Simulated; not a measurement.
# GdNi: which magnetic order is lowest

Does GdNi prefer parallel or opposed moments?

Main program and level: unnamed code; PBEsol with U = 6 eV on Gd f; plane-wave spin-polarised DFT, collinear, default PAW files, self-consistent single point.

### Step 1. The starting structure

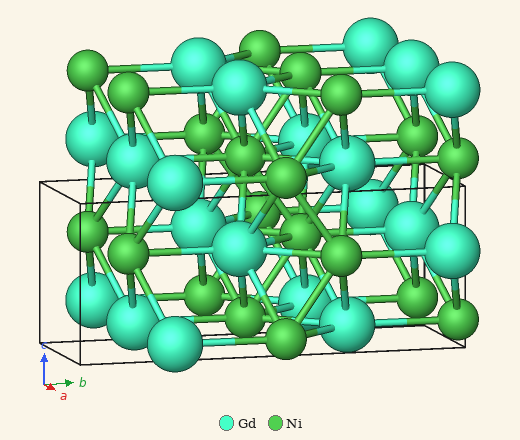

The starting structure, seen slightly off an axis (gadolinium teal, nickel green). 2×1×2 cells are drawn. This picture shows the conventional cell, with its axes. Some periodic images of atoms are drawn too.

### Step 2. Run 1 (ferro ++++)

The first start has every moment pointing the same way.

File input.yaml:

```yaml
crystal:
  lattice:
    - [1.889, -5.1825, 0.0]
    - [1.889, 5.1825, 0.0]
    - [0.0, 0.0, 4.221]
  atoms:
    - { symbol: Gd, position: [0.86, 0.14, 0.25], spin: 7.0 }
    - { symbol: Gd, position: [0.14, 0.86, 0.75], spin: 7.0 }
    - { symbol: Ni, position: [0.572, 0.428, 0.25], spin: 1.0 }
    - { symbol: Ni, position: [0.428, 0.572, 0.75], spin: 1.0 }
magnetization:
  spin_polarized: true
kpoints:
  mp_grid: { grid: [10, 10, 10] }
hamiltonian:
  xc: pbesol
  hubbard: { sites: [{ species: Gd, l: f, u_eff: 6.0 }] }
scf:
  occupations: { method: fermi_dirac, width: 0.05 }
  lower_state_search: "off"
checkpoint:
  write: ground.run
  compress: false
  write_wavefunctions: false
  write_every: 100000
output:
  write_density: true
  write_potential: true
  elf: true
  volumetric_format: npy
```

The run is started by

```bash
$ dft run input.yaml --threads 4 --pin off --max-ram 8192MiB --backend cpu --events-out ev --progress --plain --runs-dir out
```

The runs that follow: start 2: antiferro +−+−; run 3 (antiferro +−−+); run 4 (antiferro q=(0,1/2,0) +−+−−+−+); order 5, typed as antiferro q=(0,1/2,0) +−+−+−−+; run 6 (antiferro q=(0,1/2,1/2) +−+−−+−+); energies of the orders. Settings of the main run: cutoff 420 eV, 10×10×10 k-mesh, Fermi-Dirac occupations, smearing width 0.05 eV, search for lower states off, start orbitals atoms.

What does the calculation give for the largest site moment in that state?

The site moments add up to 14.03 μB, near the cell's 14.68 μB; the rest lies between the atoms. Of the runs that finished, the ferromagnetic state from the start «ferro ++++» lies lowest, with moments up to 7.12 μB, 7.7 meV a magnetic atom below the next, an antiferromagnetic state. Not in the ranking, since the run did not finish: «antiferro q=(0,1/2,0) +−+−+−−+».

| Quantity | Value |
| --- | --- |
| lowest state found | ferromagnetic (started as ferro ++++) |
| largest site moment in that state | 7.12 μB |
| net moment a cell in that state | 14.7 μB |
| next state | antiferromagnetic, 7.67 meV a magnetic atom higher |

Measured cost of this study's runs, whether or not they are used above (PBEsol+U, spin-polarised, GdNi, cutoff 420 eV), all on 4 threads of Arm Neoverse V1, shared host:

| run | atoms | k-mesh | runs | wall time |
| --- | --- | --- | --- | --- |
| SCF | 4 | 10×10×10 | 3 | 52 to 98 s each |
| SCF | 8 | 10×5×10 | 2 | 3.1 to 4.1 min each |
| SCF, exchange couplings and bands, from a saved state | 4 | 10×10×10 | 1 | 8.3 min |

Each time is that of one step. Some steps read the files of earlier runs, which need not all be listed here.

[Logs and program files are shortened in this print: banners, set-up blocks, solver, clock and traceback lines can be left out without a mark of their own.]

[Logs are printed without paths, hosts, clocks, repeated set-up lines and the standing remarks that a program may print on its own settings, such as how far it seeks lower states.]

[Hosts, paths, dates, database ids (printed as entryN), source tags and the programs' standing remarks are cut or masked in the printed files.]

[Where a cell is said to come from a database of computed structures, the database is the Materials Project.]
